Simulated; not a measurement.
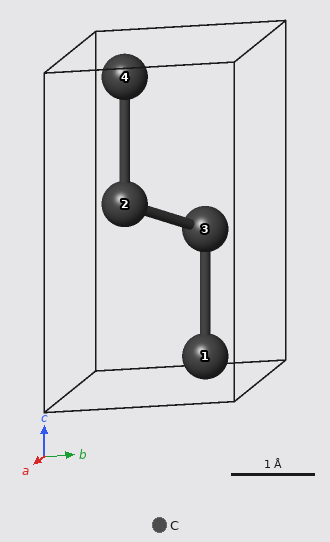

*The input geometry (ball-and-stick view of the cell of the calculation, seen at an oblique angle; atoms are numbered from 1 in the order of the input).*

Geometry relaxation of C

The run: geometry relaxation of C (P6₃/mmc, 4 atoms in the cell). Method and program: DFT PBE, scalar-relativistic, plane waves, PAW, no spin polarisation.

The structure derives from an entry of the Crystallography Open Database. Figures and captions count atoms from 1; the log counts them from 0 in places.

### Log
```
Warning: output.stress: scf.convergence.dr2_threshold = 1e-7 eV (the SCF's general default) is looser than the 4e-10 eV advised for a printed stress (1e-10 eV for each atom of the cell: 4). What an SCF threshold leaves in a stress goes as its square root, and in the free energy as the threshold itself, and one threshold admits the most on a small cell: of the crystals measured, under no hybrid functional and no lock of the moments, on runs that ended without the residual-converged pass, on stresses that held no estimate of that error, the worst erred by over 100 MPa in a component at 1e-7 eV an atom and by under 5 at 1e-10. Every solve of this run answers to scf.convergence.dr2_threshold, and the tensor of one is reported: a single SCF on the reported geometry and on this run's grids (its basis.xc_grid and basis.ecutrho_ratio typed), with scf.convergence.dr2_threshold at 4e-10 eV or tighter, prints it and tightens no other solve. Else set scf.convergence.dr2_threshold to 4e-10 eV or tighter. The threshold is an SCF's pass mark: one that does not reach it within its budget of iterations ends unconverged, or closes short of it on a stop that the run arms, and scf.convergence.dr2_threshold's page says what that costs each kind of run
Engine: dft, x86_64-unknown-linux-gnu
Pseudopotentials: kind: paw
Pseudopotential: C, paw, valence charge 4, recommended cutoff 420 eV (normal), C.paw
Functional definition: PBE
  parameter kappa = 0.804
  parameter beta = 0.06672455060314922
  exchange = pbe_x(kappa = kappa, mu = beta*pi^2/3)
  correlation = pbe_c(beta = beta)
Crystal: 4 atoms, lattice volume = 21.012 Å³
Basis set: ecut = 520 eV, 561 PW (Γ), exchange–correlation on 36×36×64 points (8 copies of the dense FFT grid, shifted against one another)
Bands: 12, of which v1, the nominal top of the filled ones, is band 8 counted from 1 (7 counted from 0)
Symmetry: 24 space group operations
Space group: P63/mmc (ITA 194), of the structure as read, at distance tolerance 2.8e-5 Å
k-points: 76 of 864
Non-local potential: C, projectors of the file, l = 0: 2, l = 1: 2, l = 2: 1
PAW form: soft (Blöchl's): semilocal exchange-correlation on the pseudo side does not see the compensation charge
PAW one-centre angular grid: C, 110 points (default); XC on 64 Gauss nodes
Initial density: superposition of atomic densities (neutral atoms: chi_scale 0, normalization atom), corrected by the library's trained network
Initial wavefunctions: pseudopotential atomic-orbital guess
Functional: x = pbe(κ = 0.804, μ = 0.2195149727645171), c = pbe(β = 0.06672455060314922)
SCF iter   1: F=—  HF=-1002.687585 eV  |F-HF|=—  |Δ(HF+E_count)|=         —  Δρ=8.31e-3  dr2=7.78e-3  ethr=1.77e-3  ⟨swp⟩=5.8  Hψ=5376  notcnv=0
preconditioner: auto → none  [insulator: Δε(μ)=2.949 eV  Ē_g=17.764 eV  σ=0.050 eV  W_gap=1.00  n_scr=2 (ndim 8)  ℏωp=32.4 eV  f_vac=0.000  D(μ)=0.00/eV (n_scr^D=0)  ε∞_Penn≈4.3]
SCF iter   2: F=—  HF=-1002.685389 eV  |F-HF|=—  |Δ(HF+E_count)|=   2.20e-3  Δρ=3.42e-3  dr2=1.09e-3  ethr=4.86e-5  ⟨swp⟩=1.6  Hψ=1780  notcnv=0
SCF iter   3: F=—  HF=-1002.685253 eV  |F-HF|=—  |Δ(HF+E_count)|=   1.37e-4  Δρ=3.81e-4  dr2=5.97e-6  ethr=6.80e-6  ⟨swp⟩=2.6  Hψ=1528  notcnv=0
iter 4 did not close the SCF: its close was put off for the readings that it lacked (scf_convergence_deferred on its scf_iter line)
SCF iter   4: F=-1002.685258 eV  HF=-1002.685258 eV  |F-HF|=6.92e-8  |Δ(HF+E_count)|=   5.57e-6  Δρ=2.90e-5  dr2=1.36e-7  ethr=3.73e-8  ⟨swp⟩=2.4  Hψ=1508  notcnv=0
iter 5 did not close the SCF: its close was put off for the readings that it lacked (scf_convergence_deferred on its scf_iter line)
SCF iter   5: F=-1002.685258 eV  HF=-1002.685258 eV  |F-HF|=3.25e-11  |Δ(HF+E_count)|=   4.99e-8  Δρ=6.85e-6  dr2=5.83e-9  ethr=8.51e-10  ⟨swp⟩=2.4  Hψ=1542  notcnv=0
SCF iter   6: F=-1002.685258 eV  HF=-1002.685258 eV  |F-HF|=3.47e-11  |Δ(HF+E_count)|=  6.36e-10  Δρ=5.58e-7  dr2=1.79e-11  ethr=3.64e-11  ⟨swp⟩=5.0  Hψ=4900  notcnv=0
SCF 1 converged in 6 iterations: F = -1002.685258 eV  dr2 = 1.79e-11
  greatest PAW one-centre occupation: 0.660 electrons in one spin orbital (limit 2), on the C atom at site 3 (counted from 0), in its partial waves of l = 0
relax step   1: F+E_penalty+E_count = -1002.68525802 eV  Δ(F+E_penalty+E_count) = +0.000e0 eV  max|allowed force component| = 2.555e-1 eV/Å  Δτ_max = 0.0000 Å  (6 SCF iters, dr2 threshold 2.50e-6 eV, accepted)
Initial density: handed on by an earlier stage of this run
Initial wavefunctions: those handed on with the density
iter 1 solved again at ethr=2.70e-7 eV; its pass at ethr=3.10e-3 eV (dr2=4.32e-5 eV) is discarded
SCF iter   1: F=—  HF=-1002.686475 eV  |F-HF|=—  |Δ(HF+E_count)|=         —  Δρ=6.51e-4  dr2=4.36e-5  ethr=2.70e-7  ⟨swp⟩=1.2  Hψ=3667  notcnv=0
preconditioner: auto → none  [insulator: Δε(μ)=2.883 eV  Ē_g=17.764 eV  σ=0.050 eV  W_gap=1.00  n_scr=2 (ndim 8)  ℏωp=32.4 eV  f_vac=0.000  D(μ)=0.00/eV (n_scr^D=0)  ε∞_Penn≈4.3]
SCF iter   2: F=—  HF=-1002.686494 eV  |F-HF|=—  |Δ(HF+E_count)|=   1.90e-5  Δρ=2.64e-4  dr2=5.78e-6  ethr=2.70e-7  ⟨swp⟩=2.1  Hψ=1436  notcnv=0
SCF iter   3: F=-1002.686493 eV  HF=-1002.686493 eV  |F-HF|=3.05e-8  |Δ(HF+E_count)|=   9.85e-7  Δρ=3.19e-5  dr2=6.16e-8  ethr=2.55e-8  ⟨swp⟩=10.7  Hψ=6893  notcnv=0
SCF 2 converged in 3 iterations: F = -1002.686493 eV  dr2 = 6.16e-8
  greatest PAW one-centre occupation: 0.659 electrons in one spin orbital (limit 2), on the C atom at site 3 (counted from 0), in its partial waves of l = 0
relax step   2: F+E_penalty+E_count = -1002.68649283 eV  Δ(F+E_penalty+E_count) = -1.235e-3 eV  max|allowed force component| = 1.476e-1 eV/Å  Δτ_max = 0.0015 Å  (3 SCF iters, dr2 threshold 4.08e-6 eV, accepted)
SCF iter   1: F=—  HF=-1002.687096 eV  |F-HF|=—  |Δ(HF+E_count)|=         —  Δρ=9.16e-4  dr2=8.39e-5  ethr=5.09e-6  ⟨swp⟩=2.0  Hψ=2996  notcnv=0
preconditioner: auto → none  [insulator: Δε(μ)=2.787 eV  Ē_g=17.763 eV  σ=0.050 eV  W_gap=1.00  n_scr=2 (ndim 8)  ℏωp=32.4 eV  f_vac=0.000  D(μ)=0.00/eV (n_scr^D=0)  ε∞_Penn≈4.3]
SCF iter   2: F=—  HF=-1002.687108 eV  |F-HF|=—  |Δ(HF+E_count)|=   1.14e-5  Δρ=3.74e-4  dr2=1.13e-5  ethr=5.24e-7  ⟨swp⟩=1.1  Hψ=1536  notcnv=0
SCF iter   3: F=-1002.687106 eV  HF=-1002.687106 eV  |F-HF|=6.34e-8  |Δ(HF+E_count)|=   1.58e-6  Δρ=4.52e-5  dr2=1.23e-7  ethr=8.51e-9  ⟨swp⟩=7.7  Hψ=6442  notcnv=0
SCF 3 converged in 3 iterations: F = -1002.687106 eV  dr2 = 1.23e-7
relax step   3: F+E_penalty+E_count = -1002.68710607 eV  Δ(F+E_penalty+E_count) = -6.132e-4 eV  max|allowed force component| = 1.798e-3 eV/Å  Δτ_max = 0.0021 Å  (3 SCF iters, dr2 threshold 1.36e-6 eV, accepted)
iter 1 solved again at ethr=7.81e-10 eV; its pass at ethr=3.10e-3 eV (dr2=1.25e-7 eV) is discarded
SCF iter   1: F=—  HF=-1002.687069 eV  |F-HF|=—  |Δ(HF+E_count)|=         —  Δρ=4.57e-5  dr2=1.25e-7  ethr=7.81e-10  ⟨swp⟩=1.0  Hψ=3648  notcnv=0
preconditioner: auto → none  [insulator: Δε(μ)=2.793 eV  Ē_g=17.764 eV  σ=0.050 eV  W_gap=1.00  n_scr=2 (ndim 8)  ℏωp=32.4 eV  f_vac=0.000  D(μ)=0.00/eV (n_scr^D=0)  ε∞_Penn≈4.3]
SCF iter   2: F=-1002.687106 eV  HF=-1002.687106 eV  |F-HF|=1.68e-8  |Δ(HF+E_count)|=   3.69e-5  Δρ=2.29e-5  dr2=3.06e-8  ethr=6.25e-10  ⟨swp⟩=6.2  Hψ=4818  notcnv=0
SCF 4 converged in 2 iterations: F = -1002.687106 eV  dr2 = 3.06e-8
relax step   4: F+E_penalty+E_count = -1002.68710607 eV  Δ(F+E_penalty+E_count) = -1.904e-9 eV  max|allowed force component| = 1.668e-3 eV/Å  Δτ_max = 0.0000 Å  (2 SCF iters, accepted)
```

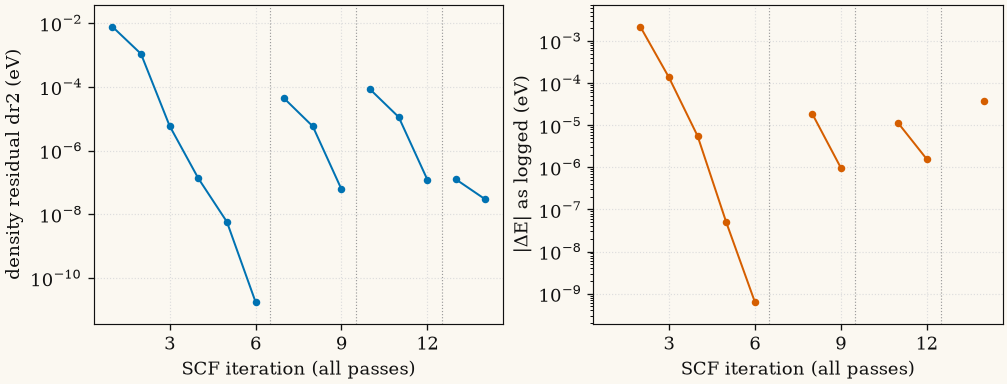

*Convergence of the self-consistent field: density residual dr2 and size of the energy change against the SCF iteration. The dotted lines part the SCF passes of the relaxation: geometry steps, rejected trials and re-solves on a re-selected basis.*

The passes take 6, 3, 3 and 2 iterations.

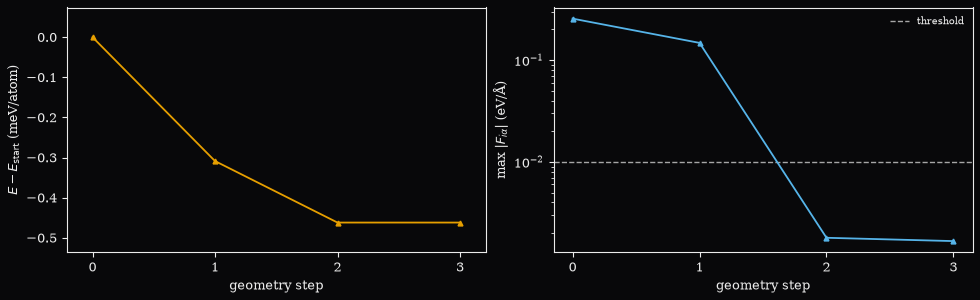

*Progress of the relaxation, step by step (the first geometry is step 0 here and step 1 in the log).*

Over 3 geometry steps the energy falls by 0.5 meV per atom. The largest force component goes from 0.26 to 0.0017 eV/Å. The atoms keep their places (all moves are under 0.005 Å). The cell doesn't change. Distances before and after: C1–C3 1.586 → 1.578 Å. The space group stays P6_3/mmc (No. 194). (Atoms are counted from 1 in the order of the input.)

```
SCF converged after 2 iterations
Free energy (F): -1002.687106 eV
Harris-Foulkes:  -1002.687106 eV  (|F-HF|=1.68e-8)
Internal energy: -1002.687106 eV  (E = F + TS)
E sigma→0 (E₀):  -1002.687106 eV
Fermi energy:    16.520332 eV
--- Per-component energies (eV) ---
  E_band       = 84.471055
  E_kinetic    = 380.093793
  E_local      = -236.275730  (includes V_loc(G=0)·N_el)
  E_nonlocal   = 109.124761
  E_hartree    = 52.525372
  E_xc         = -197.665600
  E_vxc        = -245.594084  (∫ρ·V_xc dr)
  E_paw        = -397.933996  (= ΣΔE_a)
  E_vpaw       = -27.928364  (= ΣTr[D̂ρ^β])
  E_aug_tail   = 0.000018  (compensation charges beyond the density's cutoff)
  E_ewald      = -712.555724
  E_smearing   = -0.000000  (= −TS)
  E_closure    = -0.000000  (closes the sum)
  Σ components = -1002.687106   (vs F -1002.687106, Δ=0.00e0)
--- Forces (eV/Å), atoms counted from 1 ---
  atom   1  C      0.00000000     0.00000000    -0.00166849
  atom   2  C     -0.00000000    -0.00000000    -0.00166849
  atom   3  C      0.00000000     0.00000000     0.00166849
  atom   4  C     -0.00000000    -0.00000000     0.00166849
  max |Σ_I F_I| component: 1.85e-17 eV/Å
--- Stress (GPa, compression-positive) ---
       73.137802      -0.000000       0.000000
       -0.000000      73.137802       0.000000
        0.000000       0.000000     -15.213857
  P = ⅓ Tr σ = 43.6872 GPa (436.872 kbar)
--- Band table (eV; the first three rows and the last of 76) ---
  k-point 0: bands = ["-7.8356", "-2.6712", "0.4468", "12.4002", "12.4002", "14.2184", "15.1238", "15.1238", "18.9219", "20.8960", "20.8960", "25.1094"]
  k-point 1: bands = ["-7.6552", "-3.6077", "1.7074", "12.5349", "12.5349", "12.6203", "14.8561", "14.8561", "20.2558", "21.2112", "21.2112", "24.8015"]
  k-point 2: bands = ["-7.1167", "-5.0246", "4.0846", "9.7845", "12.9247", "12.9247", "14.2276", "14.2276", "21.9988", "21.9988", "22.2953", "24.0117"]
  k-point 75: bands = ["1.3331", "1.3331", "1.9793", "1.9793", "4.6378", "4.6378", "10.0962", "10.0962", "22.0648", "22.0648", "23.5142", "23.5142"]
--- Relaxed structure (4 steps of the walk, 4 accepted, 0 SCFs on fresh bases) ---
  F+E_penalty+E_count = -1002.68710607 eV   max|allowed force component| = 1.668e-3 eV/Å
  atoms:
    - { symbol: C, position: [0.3333333333333332, 0.6666666666666665, 0.06358793603554955] }
    - { symbol: C, position: [0.6666666666666665, 0.33333333333333326, 0.5635879360355495] }
    - { symbol: C, position: [0.3333333333333332, 0.6666666666666665, 0.43641206396445037] }
    - { symbol: C, position: [0.6666666666666665, 0.33333333333333326, 0.9364120639644503] }
```

### Trajectory as extended XYZ (Å, eV, eV/Å), 4 frames, from step=1 to step=4
```
4
Lattice="2.3940 0.0000 0.0000 -1.1970 2.0732 0.0000 0.0000 0.0000 4.2335" Properties=species:S:1:pos:R:3:forces:R:3 step=1 energy=-1002.68526
C     0.0000    1.3822    0.2656    0.0000   0.0000   0.2555
C     1.1970    0.6911    2.3823    0.0000   0.0000   0.2555
C     0.0000    1.3822    1.8512    0.0000   0.0000  -0.2555
C     1.1970    0.6911    3.9679    0.0000   0.0000  -0.2555
4
Lattice="2.3940 0.0000 0.0000 -1.1970 2.0732 0.0000 0.0000 0.0000 4.2335" Properties=species:S:1:pos:R:3:forces:R:3 step=2 energy=-1002.68649
C     0.0000    1.3822    0.2671    0.0000   0.0000   0.1476
C     1.1970    0.6911    2.3839    0.0000   0.0000   0.1476
C     0.0000    1.3822    1.8496    0.0000   0.0000  -0.1476
C     1.1970    0.6911    3.9664    0.0000   0.0000  -0.1476
4
Lattice="2.3940 0.0000 0.0000 -1.1970 2.0732 0.0000 0.0000 0.0000 4.2335" Properties=species:S:1:pos:R:3:forces:R:3 step=3 energy=-1002.68711
C     0.0000    1.3822    0.2692    0.0000   0.0000  -0.0018
C     1.1970    0.6911    2.3859    0.0000   0.0000  -0.0018
C     0.0000    1.3822    1.8475    0.0000   0.0000   0.0018
C     1.1970    0.6911    3.9643    0.0000   0.0000   0.0018
4
Lattice="2.3940 0.0000 0.0000 -1.1970 2.0732 0.0000 0.0000 0.0000 4.2335" Properties=species:S:1:pos:R:3:forces:R:3 step=4 energy=-1002.68711
C     0.0000    1.3822    0.2692    0.0000   0.0000  -0.0017
C     1.1970    0.6911    2.3859    0.0000   0.0000  -0.0017
C     0.0000    1.3822    1.8475    0.0000   0.0000   0.0017
C     1.1970    0.6911    3.9643    0.0000   0.0000   0.0017
```

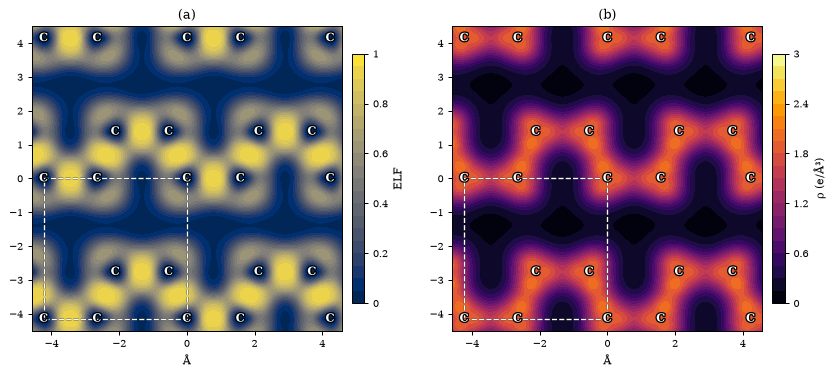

*(a) ELF; (b) valence charge density (pseudo) on the (110) plane of the conventional cell.*

The plane passes through C nuclei. C–C (1.58 Å): ρ at the midpoint is about 1.5 e/Å³; the ELF peaks at about 0.95 between the atoms, as expected for localised, shared-pair bonding. Away from the nuclei the density in this plane falls to 0.09 e/Å³ at its lowest. Core electrons are frozen (PAW), so the fields are smoothed inside the atomic spheres.

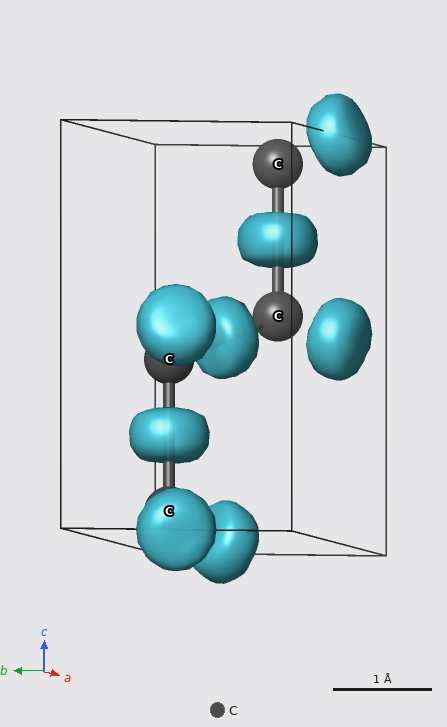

*Isosurface of the electron localisation function at 0.8 (cyan), seen at an oblique angle. Core shells and regions of very low density are left out. Sticks mark near contacts. The outline is the cell set on symmetry axes.*

Along the contacts the grid gives the following. C–C (1.58 Å): the ELF peaks at about 0.95 between the atoms, which marks a shared electron pair.

This output came from the following input.

### Input file
```yaml
crystal:
  lattice:
    - [2.3939702627, 0.0, 0.0]
    - [-1.1969851313, 2.0732390634, 0.0]
    - [0.0, 0.0, 4.2334970125]
  atoms:
    - { symbol: C, position: [0.3333333333, 0.6666666667, 0.0627322709] }
    - { symbol: C, position: [0.6666666667, 0.3333333333, 0.5627322709] }
    - { symbol: C, position: [0.3333333333, 0.6666666667, 0.4372677291] }
    - { symbol: C, position: [0.6666666667, 0.3333333333, 0.9372677291] }
basis:
  ecutwfc: 520.0
kpoints:
  mp_grid: { grid: [12, 12, 6] }
hamiltonian:
  xc: pbe
scf:
  occupations: { method: gaussian, width: 0.05 }
output:
  forces: true
  stress: true
  eigenvalues: true
  write_density: true
  write_potential: true
  elf: true
  volumetric_format: npy
relax:
  adjacent_minimum: "off"
  f_tol: 0.01
  max_steps: 30
```

Run as:
```bash
dft run input.yaml --threads 1 --pin off --max-ram 2048MiB --backend cpu --events-out ev --progress --plain --runs-dir out
```

### Key numbers

- outcome: converged
- space group (tolerance 0.01 Å): P6₃/mmc (194)
- electrons treated: 16
- free energy: −1002.6871 eV
- Fermi energy: 16.520 eV
- gap on the k-point mesh: 2.79 eV
- pressure: 43.69 GPa
- final volume: 21.01 Å³
- largest force (length of the vector) at the end: 0.002 eV/Å
- final cell: a = 2.394 Å, b = 2.394 Å, c = 4.233 Å, α = 90.00°, β = 90.00°, γ = 120.00°
- hardware: 1 thread of Intel Xeon @ 2.50GHz (Skylake/Cascade Lake), 32 GiB of memory available, shared host
- wall time: 7.4 s
- peak memory: 0.37 GiB

Warnings of the run: the SCF threshold is looser than advised for the printed stress.
